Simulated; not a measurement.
# Neighbours in ZrB₂, shell by shell

ZrB₂ in the hexagonal space group P6/mmm, a = 3.133 Å and c = 3.489 Å. Cell and atoms were relaxed with LDA.

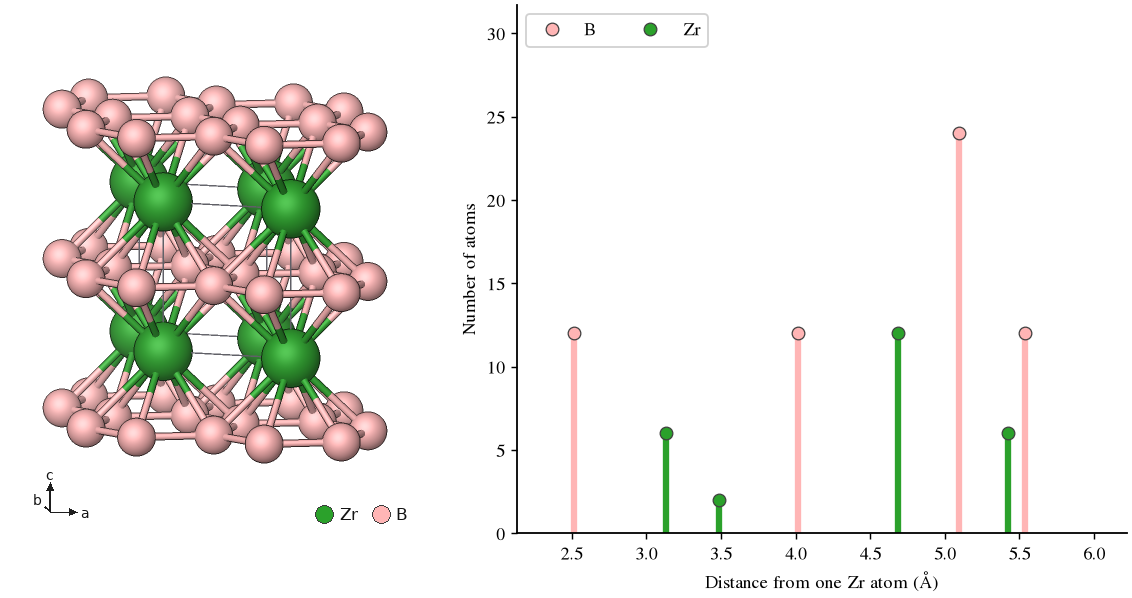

Counting outward from one Zr, the atoms come in shells: 12 B at 2.51 Å, 6 Zr at 3.13 Å, 2 Zr at 3.49 Å and 12 B at 4.02 Å. These are the distances at which a pair distribution function of the crystal peaks. The nearest other Zr atoms lie 3.13 Å away, 1.25 times as far as the first shell.

```
distance (Å)  element  atoms
       2.513        B     12
       3.133       Zr      6
       3.489       Zr      2
       4.016        B     12
       4.689       Zr     12
       5.093        B     24
       5.426       Zr      6
       5.537        B     12
```

The run (cell relaxation, LDA, ZrB2, 3 atoms, k-mesh 15×15×12, cutoff 420 eV) took 24 s on 2 threads of Intel Xeon at 2.60GHz (Ice Lake), shared host.
